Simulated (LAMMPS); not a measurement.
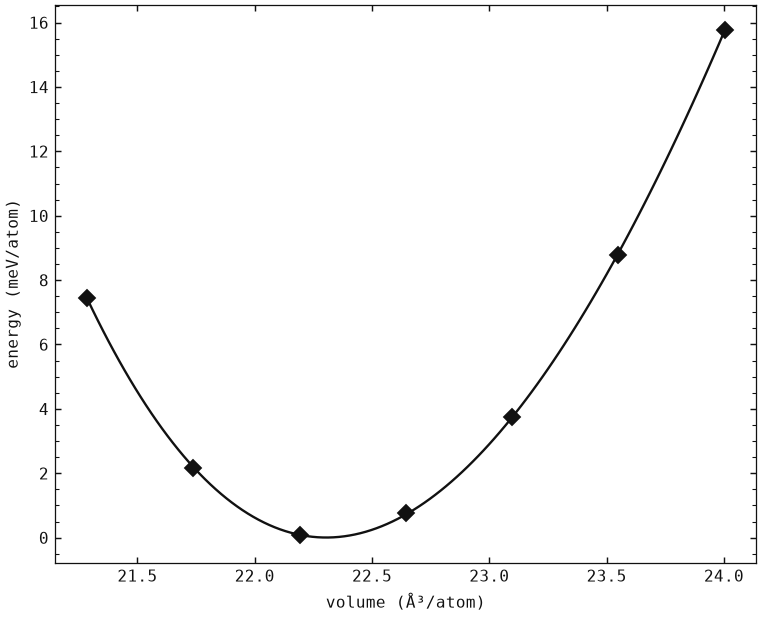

Plotted: energy against volume.

Computed with LAMMPS 22 Jul 2025 update 4: interatomic potential or force field; energies at scaled volumes of the given cell, shape and fractions fixed unless a setting frees them, counted from the fit's minimum, third-order Birch-Murnaghan fit.

Q: For which of these solids was it computed?
A. Cu, P6_3/mmc (No. 194)
B. C, P6_3/mmc (No. 194)
C. Mg, I4/mmm (No. 139)
D. KF, Fm-3m (No. 225)

A: C, Mg: energy from 0.09 meV/atom to 15.77 meV/atom, V0 22.3 Å³/atom, B0 46 GPa. The others give: C, energy from 0.27 meV/atom to 33.38 meV/atom, V0 5.64 Å³/atom, B0 486 GPa; Cu, energy from 0.01 meV/atom to 55.51 meV/atom, V0 11.88 Å³/atom, B0 138 GPa; KF, energy from 0.95 meV/atom to 39.22 meV/atom, V0 18.89 Å³/atom, B0 156 GPa.

For C, limits of the calculation: shape and atomic fractions are frozen while scaling, which makes layered, chain and framework solids too stiff.

For Cu, limits of the calculation: shape and atomic fractions are frozen while scaling, which makes layered, chain and framework solids too stiff.

For KF, limits of the calculation: EIM bulk moduli several times too stiff.

For Mg, limits of the calculation: shape and atomic fractions are frozen while scaling, which makes layered, chain and framework solids too stiff.

Cost: 4 timed runs behind this needed 0.09 to 0.16 s of wall time each, on one thread of various AMD EPYC, Arm Neoverse and Intel Xeon processors. Launch command: `lmp -in in.lammps -log none -nocite`. The hosts were shared, so the times are rough.
